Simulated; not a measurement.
# CdF₂: phonon dispersion

CdF₂ in the cubic space group Fm3̄m; a = 5.297 Å. The phonons were computed with LDA from displaced atoms in supercells that cover an 8 × 8 × 8 mesh of wavevectors (a plane-wave cutoff of 420 eV and 8 × 8 × 8 k-points for the unit cell), at the computed lattice constants.

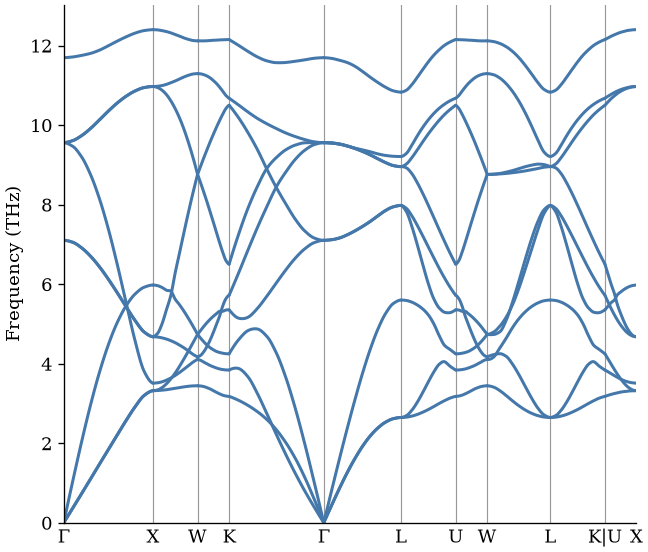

The primitive cell holds three atoms, which makes nine branches: three acoustic ones and six optical ones. The highest frequency on these lines is 12.40 THz, at X. Along Γ–X, for example, the two lowest branches coincide: they are the transverse acoustic pair, which reaches 3.32 THz at X. The slopes of the acoustic branches next to Γ give speeds of sound towards X of 1.9 km/s for the two transverse waves and 5.5 km/s for the longitudinal one. Close to Γ the long-range electric field of the longitudinal optical vibrations matters: towards X the highest mode starts at 11.69 THz, while without that field no zone-centre mode would lie above 9.56 THz.

Run time: 13 min on 1 × NVIDIA GB200 with 18 threads of Arm Neoverse V2, shared host (finite-displacement phonons and thermal conductivity, LDA, CdF2, 3 atoms in the unit cell, k-mesh 8×8×8, cutoff 420 eV, q-mesh 8×8×8, third-order supercell 4×4×4, dense mesh 21×21×21).
